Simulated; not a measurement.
# Collinear magnetic orders of CrN in P4/nmm, not its usual structure

A self-consistent run ends on one state, which hangs on the start. Several orders of CrN in P4/nmm, not its usual structure are therefore started and their energies compared.

Program: an electronic-structure code. Level of theory: PBEsol; plane-wave spin-polarised DFT, collinear, default PAW files, self-consistent single point. Results are calculated unless marked as measured.

## 1. The structure

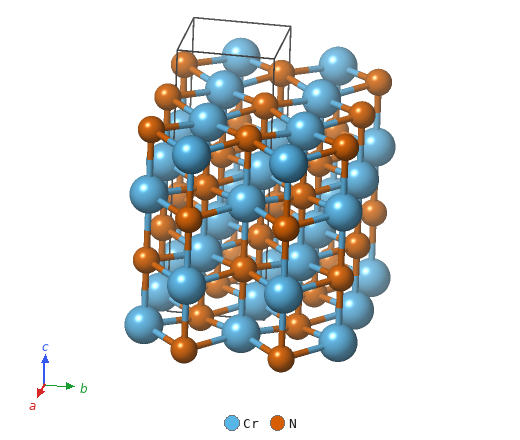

The cell as given, slightly off an axis (chromium blue, nitrogen orange). 3×2×1 cells are drawn. Some periodic images of atoms are drawn too.

As a file:

```
Cr N
1.0
     2.93230    0.00000    0.00000
     0.00000    2.93230    0.00000
     0.00000    0.00000    8.26931
Cr N
4 4
Cartesian
  0.0000 1.4662 7.1537
  1.4662 0.0000 1.1156
  0.0000 1.4662 3.0186
  1.4662 0.0000 5.2507
  1.4662 0.0000 7.2976
  0.0000 1.4662 0.9717
  1.4662 0.0000 3.1631
  0.0000 1.4662 5.1062
```

## 2. Order 1, typed as ferro ++++

The first start has every moment pointing the same way.

File input.yaml:

```yaml
crystal:
  lattice:
    - [2.9323028812, 0.0, 0.0]
    - [0.0, 2.9323028812, 0.0]
    - [0.0, 0.0, 8.2693060001]
  atoms:
    - { symbol: Cr, position: [0.0, 0.5, 0.8650885], spin: 3.0 }
    - { symbol: Cr, position: [0.5, 0.0, 0.1349115], spin: 3.0 }
    - { symbol: Cr, position: [0.0, 0.5, 0.3650315], spin: 3.0 }
    - { symbol: Cr, position: [0.5, 0.0, 0.6349685], spin: 3.0 }
    - { symbol: "N", position: [0.5, 0.0, 0.8824915] }
    - { symbol: "N", position: [0.0, 0.5, 0.1175085] }
    - { symbol: "N", position: [0.5, 0.0, 0.3825135] }
    - { symbol: "N", position: [0.0, 0.5, 0.6174865] }
magnetization:
  spin_polarized: true
kpoints:
  mp_grid: { grid: [8, 8, 4] }
hamiltonian:
  xc: pbesol
scf:
  occupations: { method: fermi_dirac, width: 0.1 }
  lower_state_search: "off"
checkpoint:
  write: ground.run
  compress: false
  write_wavefunctions: false
  write_every: 100000
```

Command:

```bash
dft run input.yaml --threads 4 --pin off --max-ram 8192MiB --backend cpu --events-out ev --progress --plain --runs-dir out
```

Numbers of over 12 decimals in the logs are rounded to 6 here.

What it wrote:

```text
Engine: dft, aarch64-unknown-linux-gnu
Pseudopotentials: kind: paw
Pseudopotential: Cr, paw, valence charge 14, recommended cutoff 420 eV (normal), Cr.paw
Pseudopotential: N, paw, valence charge 5, recommended cutoff 420 eV (normal), N.paw
Functional definition: PBEsol
  exchange = pbesol_x
  correlation = pbesol_c
Crystal: 8 atoms, lattice volume = 71.103 Å³
Basis set: ecut = 420 eV, 1359 PW (Γ)
Bands: 53, of which v1, the nominal top of the filled ones, is band 38 counted from 1 (37 counted from 0)
Symmetry: 16 space group operations
Space group: P4/nmm (ITA 129), of the structure as read, at distance tolerance 4.1e-5 Å
Magnetic group: BNS 129.411 (UNI 1071), of the structure as read, at distance tolerance 4.1e-5 Å
k-points: 45 of 256
Non-local potential: Cr, projectors of the file, l = 0: 3, l = 1: 2, l = 2: 3, l = 3: 1
Non-local potential: N, projectors of the file, l = 0: 2, l = 1: 2, l = 2: 1
PAW form: soft (Blöchl's): semilocal exchange-correlation on the pseudo side does not see the compensation charge
PAW frozen core: Cr, regenerated for the run's functional, and the local potential with it (the file was generated under x = pbe(κ = 0.804, μ = 0.219515), c = pbe(β = 0.066725))
PAW frozen core: N, regenerated for the run's functional, and the local potential with it (the file was generated under x = pbe(κ = 0.804, μ = 0.219515), c = pbe(β = 0.066725))
PAW one-centre angular grid: Cr, 590 points (default); XC on 64 Gauss nodes
PAW one-centre angular grid: N, 110 points (default); XC on 64 Gauss nodes
Initial density: superposition of atomic densities (chi_scale 0.1, normalization cell, long waves kept (reshape's long-wave potential 0.01 eV rms))
Starting moments: Σ|m| = 12 μB on 4 of 8 sites
Initial wavefunctions: pseudopotential atomic-orbital guess
Functional: x = pbesol(κ = 0.804, μ = 0.123457), c = pbesol(β = 0.046)
SCF iter   1: F=—  HF=-14917.826953 eV  |F-HF|=—  |Δ(HF+E_count)|=         —  Δρ=1.22e-1 (↑1.22e-1 ↓6.64e-2)  dr2=2.31e1  dr2_m=1.42e0  M=8.127 μB ∫|m|=8.434 μB  β_m=0.30  ethr=3.10e-3  ⟨swp⟩=6.0  Hψ=15407  notcnv=0
preconditioner: auto → Kerker (q_TF=auto, 2.759 Å⁻¹)  [metal: Δε(μ)=0.019 eV  Ē_g=9.641 eV  σ=0.100 eV  W_gap=0.05  n_scr=26 (ndim 8)  ℏωp=29.2 eV  f_vac=0.000  D(μ)=8.97/eV (n_scr^D=112)]
spin=Collinear: Kerker preconditioning applied to the charge; magnetization (m = ρ↑ − ρ↓) channel mixes plain (no charge-response kernel on spin).
SCF iter   2: F=—  HF=-14914.307767 eV  |F-HF|=—  |Δ(HF+E_count)|=    3.52e0  Δρ=4.69e-2 (↑4.69e-2 ↓2.87e-2)  dr2=2.25e0  dr2_m=4.40e-1  M=8.962 μB ∫|m|=9.433 μB  β_m=0.30  ethr=3.10e-3  ⟨swp⟩=3.0  Hψ=10137  notcnv=0  defer=40
Mixer restart at iter 2: flushing history
spin-set hold released at iteration 2 (the charge has settled, or the pull on large starting moments outlasts its swing): the magnetisation degrees of freedom join the quasi-Newton model from the next iteration; the mixer history was flushed
SCF iter   3: F=—  HF=-14914.201759 eV  |F-HF|=—  |Δ(HF+E_count)|=   1.06e-1  Δρ=2.96e-2 (↑2.96e-2 ↓2.07e-2)  dr2=5.85e-1  dr2_m=2.02e-1  M=8.939 μB ∫|m|=9.435 μB  β_m=0.49  ethr=2.97e-3  ⟨swp⟩=2.0  Hψ=6365  notcnv=0  defer=40
SCF iter   4: F=—  HF=-14914.255624 eV  |F-HF|=—  |Δ(HF+E_count)|=   5.39e-2  Δρ=1.46e-2 (↑1.46e-2 ↓8.27e-3)  dr2=2.16e-1  dr2_m=3.95e-2  M=8.770 μB ∫|m|=9.223 μB  β_m=0.53  ethr=7.70e-4  ⟨swp⟩=2.5  Hψ=7099  notcnv=0  defer=46
SCF iter   5: F=—  HF=-14914.266750 eV  |F-HF|=—  |Δ(HF+E_count)|=   1.11e-2  Δρ=1.28e-2 (↑1.28e-2 ↓4.76e-3)  dr2=3.95e-1  dr2_m=1.51e-2  M=8.695 μB ∫|m|=9.122 μB  β_m=0.41  ethr=2.84e-4  ⟨swp⟩=2.1  Hψ=7001  notcnv=0  defer=47
SCF iter   6: F=—  HF=-14914.254921 eV  |F-HF|=—  |Δ(HF+E_count)|=   1.18e-2  Δρ=2.86e-3 (↑2.15e-3 ↓2.86e-3)  dr2=1.49e-2  dr2_m=1.45e-3  M=8.697 μB ∫|m|=9.119 μB  β_m=0.61  ethr=2.84e-4  ⟨swp⟩=2.0  Hψ=6067  notcnv=0  defer=46
SCF iter   7: F=—  HF=-14914.256419 eV  |F-HF|=—  |Δ(HF+E_count)|=   1.50e-3  Δρ=8.49e-4 (↑8.49e-4 ↓5.26e-4)  dr2=8.85e-4  dr2_m=2.19e-4  M=8.685 μB ∫|m|=9.070 μB  β_m=0.74  ethr=1.96e-5  ⟨swp⟩=1.6  Hψ=5525  notcnv=0  defer=46
SCF iter   8: F=—  HF=-14914.256280 eV  |F-HF|=—  |Δ(HF+E_count)|=   1.38e-4  Δρ=3.26e-4 (↑3.26e-4 ↓1.53e-4)  dr2=1.10e-4  dr2_m=2.59e-5  M=8.679 μB ∫|m|=9.051 μB  β_m=0.87  ethr=1.16e-6  ⟨swp⟩=2.0  Hψ=6399  notcnv=0  defer=46
SCF iter   9: F=—  HF=-14914.256267 eV  |F-HF|=—  |Δ(HF+E_count)|=   1.35e-5  Δρ=1.55e-4 (↑1.55e-4 ↓6.35e-5)  dr2=3.01e-5  dr2_m=3.11e-6  M=8.674 μB ∫|m|=9.041 μB  β_m=0.94  ethr=1.45e-7  ⟨swp⟩=2.0  Hψ=6441  notcnv=0  defer=46
SCF iter  10: F=—  HF=-14914.256262 eV  |F-HF|=—  |Δ(HF+E_count)|=   5.23e-6  Δρ=9.37e-5 (↑9.37e-5 ↓5.08e-5)  dr2=1.74e-5  dr2_m=7.81e-7  M=8.672 μB ∫|m|=9.040 μB  β_m=0.78  ethr=3.97e-8  ⟨swp⟩=2.4  Hψ=6672  notcnv=0  defer=46
SCF iter  11: F=—  HF=-14914.256261 eV  |F-HF|=—  |Δ(HF+E_count)|=   9.85e-7  Δρ=2.07e-5 (↑2.07e-5 ↓1.89e-5)  dr2=4.41e-7  dr2_m=1.78e-7  M=8.671 μB ∫|m|=9.039 μB  β_m=0.89  ethr=2.29e-8  ⟨swp⟩=1.0  Hψ=4721  notcnv=0  defer=46
SCF iter  12: F=—  HF=-14914.256261 eV  |F-HF|=—  |Δ(HF+E_count)|=   1.02e-7  Δρ=1.58e-5 (↑1.58e-5 ↓6.55e-6)  dr2=2.63e-7  dr2_m=4.52e-8  M=8.670 μB ∫|m|=9.038 μB  β_m=0.94  ethr=1.32e-10  ⟨swp⟩=2.4  Hψ=8789  notcnv=0
SCF iter  13: F=-14914.256261 eV  HF=-14914.256261 eV  |F-HF|=1.13e-8  |Δ(HF+E_count)|=  7.33e-10  Δρ=2.48e-6 (↑2.48e-6 ↓1.52e-6)  dr2=1.44e-8  dr2_m=8.77e-10  M=8.670 μB ∫|m|=9.038 μB  ethr=1.32e-10  ⟨swp⟩=1.0  Hψ=9978  notcnv=0
SCF 1 converged in 13 iterations: F = -14914.256261 eV  dr2 = 1.44e-8
  greatest PAW one-centre occupation: 1.000 electrons in one spin orbital (limit 2), on the Cr atom at site 3 (counted from 0), in its partial waves of l = 0
SCF converged after 13 iterations
Magnetization: 8.6695 μB (42.3348 up, 33.6652 down)
Absolute magnetization: 9.0378 μB (∫|ρ↑−ρ↓|, with the PAW one-centre terms)
Spin contamination: 0.1054 ħ² per cell (⟨S²⟩ above its minimum at these occupations)
Per-site moments (μB) at R_I (Å): [(1.875921, 0.844592), (1.875921, 0.844592), (1.875524, 0.844323), (1.875524, 0.844323), (-0.039335, 0.844323), (-0.039335, 0.844323), (-0.039325, 0.844592), (-0.039325, 0.844592)]
Free energy (F): -14914.256261 eV
Harris-Foulkes:  -14914.256261 eV  (|F-HF|=1.13e-8)
Internal energy: -14914.010744 eV  (E = F + TS)
E sigma→0 (E₀):  -14914.133503 eV
Entropy (-TS):   -0.245516 eV (-30.690 meV/atom)
Fermi energy:    17.178937 eV
--- Per-component energies (eV) ---
  E_band       = -575.473993
  E_kinetic    = 1887.194363
  E_local      = -5598.296447  (includes V_loc(G=0)·N_el)
  E_nonlocal   = 509.097132
  E_hartree    = 2335.057391
  E_xc         = -790.424913
  E_vxc        = -1011.712714  (∫ρ·V_xc dr)
  E_paw        = -5160.348044  (= ΣΔE_a)
  E_vpaw       = -1031.874494  (= ΣTr[D̂ρ^β])
  E_aug_tail   = 0.001467  (compensation charges beyond the density's cutoff)
  E_ewald      = -8097.044087
  E_core_change = 0.752393  (= ΣΔE_core)
  E_smearing   = -0.245516  (= −TS)
  E_closure    = -0.000000  (closes the sum)
  Σ components = -14914.256261   (vs F -14914.256261, Δ=0.00e0)
```

Wall time 6.7 s (4 threads of Arm Neoverse V1, shared host); peak memory 0.53 GiB; 24 s of CPU time.

In the SCF lines HF is the Harris–Foulkes energy and dr2 the Hartree energy of the density residual, in eV; the loop may stop once dr2 is under the threshold and the program's other checks hold. Hψ counts applications of the Hamiltonian.

Site moment by atom:

| atom | site moment (μB) |
| --- | --- |
| Cr1 | 1.88 |
| Cr2 | 1.88 |
| Cr3 | 1.88 |
| Cr4 | 1.88 |
| N5 | -0.04 |
| N6 | -0.04 |
| N7 | -0.04 |
| N8 | -0.04 |

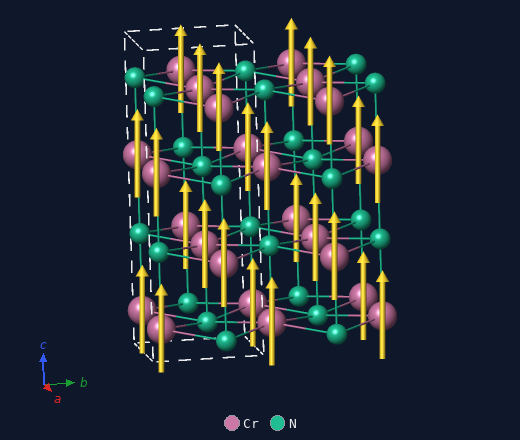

Site moment as arrows, the longest 1.88 μB. Up and down stand for the sign. Arrows give size and sign along the axis of quantisation, drawn up and down the page. 2×2×1 cells are drawn. Some periodic images of atoms are drawn too.

The run ends ferromagnetic, with moments up to 1.88 μB.

## 3. Order 2, typed as antiferro +−+−

Now an order with opposed moments, at the same cutoff and smearing.

input.yaml, the sections that differ from step 2:

```yaml
crystal:
  lattice:
    - [2.9323028812, 0.0, 0.0]
    - [0.0, 2.9323028812, 0.0]
    - [0.0, 0.0, 8.2693060001]
  atoms:
    - { symbol: Cr, position: [0.0, 0.5, 0.8650885], spin: 3.0 }
    - { symbol: Cr, position: [0.5, 0.0, 0.1349115], spin: -3.0 }
    - { symbol: Cr, position: [0.0, 0.5, 0.3650315], spin: 3.0 }
    - { symbol: Cr, position: [0.5, 0.0, 0.6349685], spin: -3.0 }
    - { symbol: "N", position: [0.5, 0.0, 0.8824915] }
    - { symbol: "N", position: [0.0, 0.5, 0.1175085] }
    - { symbol: "N", position: [0.5, 0.0, 0.3825135] }
    - { symbol: "N", position: [0.0, 0.5, 0.6174865] }
output:
  write_density: true
  write_potential: true
  elf: true
  volumetric_format: npy
# magnetization, kpoints, hamiltonian, scf, checkpoint: as in step 2
```

What it wrote:

```text
[...]
Crystal: 8 atoms, lattice volume = 71.103 Å³
Basis set: ecut = 420 eV, 1359 PW (Γ)
Bands: 53, of which v1, the nominal top of the filled ones, is band 38 counted from 1 (37 counted from 0)
Symmetry: 8 space group operations
[...]
k-points: 45 of 256 (time reversal used)
[...]
Starting moments: Σ|m| = 12 μB on 4 of 8 sites
Starting magnetic order: antiferromagnet; an inversion exchanges its spin sublattices: spin-degenerate at every k-point
[...]
SCF iter   1: F=—  HF=-14918.760867 eV  |F-HF|=—  |Δ(HF+E_count)|=         —  Δρ=1.01e-1 (↑1.01e-1 ↓1.01e-1)  dr2=2.52e1  dr2_m=1.22e0  M=0.000 μB ∫|m|=8.561 μB  β_m=0.30  ethr=3.10e-3  ⟨swp⟩=6.0  Hψ=15846  notcnv=0
[...]
SCF iter  16: F=-14914.840953 eV  HF=-14914.840953 eV  |F-HF|=1.29e-8  |Δ(HF+E_count)|=   9.72e-9  Δρ=2.76e-6 (↑2.76e-6 ↓2.60e-6)  dr2=1.52e-8  dr2_m=9.08e-10  M=-0.000 μB ∫|m|=9.295 μB  ethr=1.32e-10  ⟨swp⟩=1.0  Hψ=9850  notcnv=0
SCF 1 converged in 16 iterations: F = -14914.840953 eV  dr2 = 1.52e-8
[...]
SCF converged after 16 iterations
Magnetization: -0.0000 μB (38.0000 up, 38.0000 down)
Absolute magnetization: 9.3046 μB (∫|ρ↑−ρ↓|, with the PAW one-centre terms)
[...]
Per-site moments (μB) at R_I (Å): [(1.908198, 0.844592), (-1.908201, 0.844592), (1.907771, 0.844323), (-1.907768, 0.844323), (0.016153, 0.844323), (-0.016154, 0.844323), (0.016134, 0.844592), (-0.016134, 0.844592)]
Free energy (F): -14914.840953 eV
[...]
Internal energy: -14914.674514 eV  (E = F + TS)
E sigma→0 (E₀):  -14914.757734 eV
Entropy (-TS):   -0.166440 eV (-20.805 meV/atom)
Fermi energy:    16.955234 eV
[...]
--- Band table (eV; the first three rows and the last of 90) ---
  k-point 0 ↑: bands = [... 34 lower, 15.6066, 15.6066, 15.7716, 16.1677, 16.2555, 16.2677, 16.4996, 17.0245, ... 11 higher]
  k-point 1 ↑: bands = [... 34 lower, 15.8505, 15.9879, 15.9879, 16.1814, 16.1910, 16.2520, 16.8821, 16.8821, ... 11 higher]
  k-point 2 ↑: bands = [... 34 lower, 16.0274, 16.0278, 16.2156, 16.2159, 16.4982, 16.4982, 16.5003, 16.5003, ... 11 higher]
  k-point 44 ↓: bands = [... 34 lower, 15.3466, 15.3466, 16.7972, 16.7974, 17.9620, 17.9631, 18.0455, 18.0473, ... 11 higher]
```

Wall time 14 s (4 threads); peak memory 0.53 GiB.

Site moment by atom:

```csv
atom,site moment (μB)
Cr1,1.91
Cr2,-1.91
Cr3,1.91
Cr4,-1.91
N5,0.02
N6,-0.02
N7,0.02
N8,-0.02
```

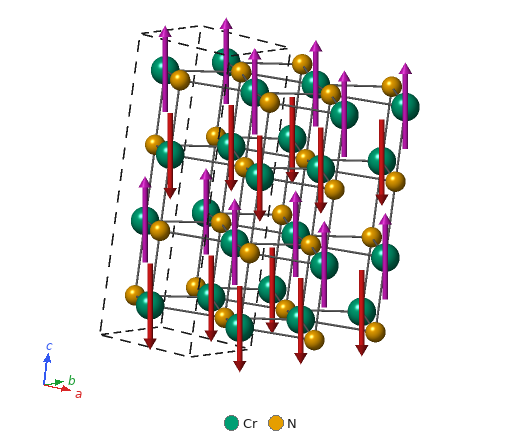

Site moment as arrows, the longest 1.91 μB. Up and down stand for the sign. Arrows give size and sign along the axis of quantisation, drawn up and down the page. The two directions have two colours. 2×2×1 cells are drawn. Some periodic images of atoms are drawn too.

The run ends antiferromagnetic, with moments up to 1.91 μB, 73.1 meV an atom below the first run in free energy.

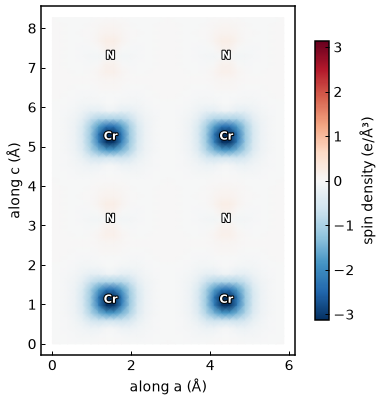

Spin density in the ac plane at fractional y = 0.000, with atoms of Cr and N within 0.2 Å of it.

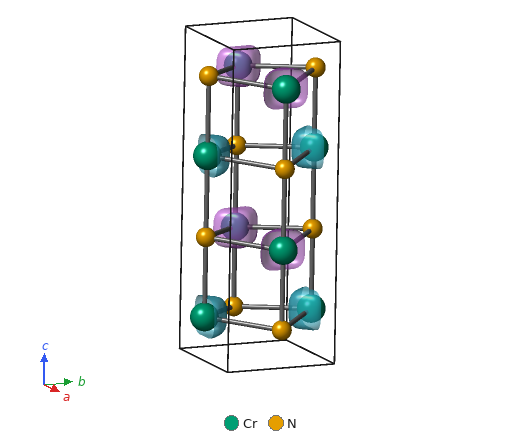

Surfaces of spin density = ±0.77 e/Å³, which hold about 50 % of the integral of its size. The two colours are the two signs.

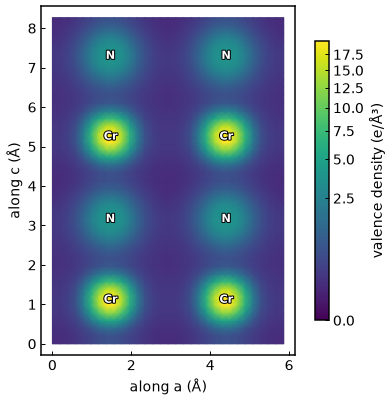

Valence density in the ac plane at fractional y = 0.000, with atoms of Cr and N within 0.2 Å of it. It is the smooth field of the valence electrons, not physical close to the nuclei. The colour scale is stretched toward low values.

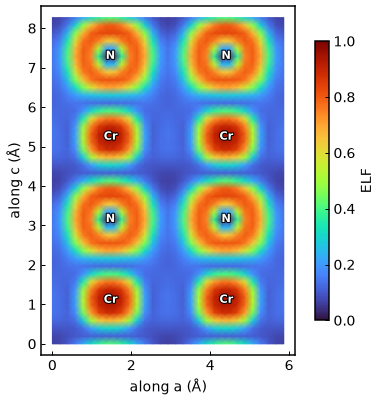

ELF in the ac plane at fractional y = 0.000, with atoms of Cr and N within 0.2 Å of it. It is the smooth field of the valence electrons, not physical close to the nuclei.

## 4. Order 3, typed as antiferro +−−+

The density is converged from the given moments; the state reached depends on that start.

input.yaml, the sections that differ from step 3:

```yaml
crystal:
  lattice:
    - [2.9323028812, 0.0, 0.0]
    - [0.0, 2.9323028812, 0.0]
    - [0.0, 0.0, 8.2693060001]
  atoms:
    - { symbol: Cr, position: [0.0, 0.5, 0.8650885], spin: 3.0 }
    - { symbol: Cr, position: [0.5, 0.0, 0.1349115], spin: -3.0 }
    - { symbol: Cr, position: [0.0, 0.5, 0.3650315], spin: -3.0 }
    - { symbol: Cr, position: [0.5, 0.0, 0.6349685], spin: 3.0 }
    - { symbol: "N", position: [0.5, 0.0, 0.8824915] }
    - { symbol: "N", position: [0.0, 0.5, 0.1175085] }
    - { symbol: "N", position: [0.5, 0.0, 0.3825135] }
    - { symbol: "N", position: [0.0, 0.5, 0.6174865] }
# magnetization, kpoints, hamiltonian, scf, checkpoint: as in step 3
# output: removed
```

What it wrote:

```text
[...]
Crystal: 8 atoms, lattice volume = 71.103 Å³
Basis set: ecut = 420 eV, 1359 PW (Γ)
Bands: 53, of which v1, the nominal top of the filled ones, is band 38 counted from 1 (37 counted from 0)
Symmetry: 8 space group operations
[...]
k-points: 45 of 256 (time reversal used)
[...]
Starting moments: Σ|m| = 12 μB on 4 of 8 sites
[...]
Per-site moments (μB) at R_I (Å): [(1.882413, 0.844592), (-1.882415, 0.844592), (-1.881991, 0.844323), (1.881989, 0.844323), (-0.022607, 0.844323), (0.022606, 0.844323), (0.022615, 0.844592), (-0.022614, 0.844592)]
Free energy (F): -14914.185073 eV
[...]
Internal energy: -14913.939014 eV  (E = F + TS)
E sigma→0 (E₀):  -14914.062044 eV
Entropy (-TS):   -0.246060 eV (-30.757 meV/atom)
Fermi energy:    17.181945 eV
[...]
[key lines of the parts left out:]
SCF converged after 17 iterations
Magnetization: -0.0000 μB (38.0000 up, 38.0000 down)
```

The job ended after 12 s (4 threads; peak memory 0.5 GiB).

(Continued in part 2 of 2.)

[Logs and program files are shortened in this print: banners, set-up blocks, solver, clock and traceback lines can be left out without a mark of their own.]

[Logs are printed without paths, hosts, clocks, repeated set-up lines and the standing remarks that a program may print on its own settings, such as how far it seeks lower states.]

[Hosts, paths, dates, database ids (printed as entryN), source tags and the programs' standing remarks are cut or masked in the printed files.]

[Where a cell is said to come from a database of computed structures, the database is the Materials Project.]
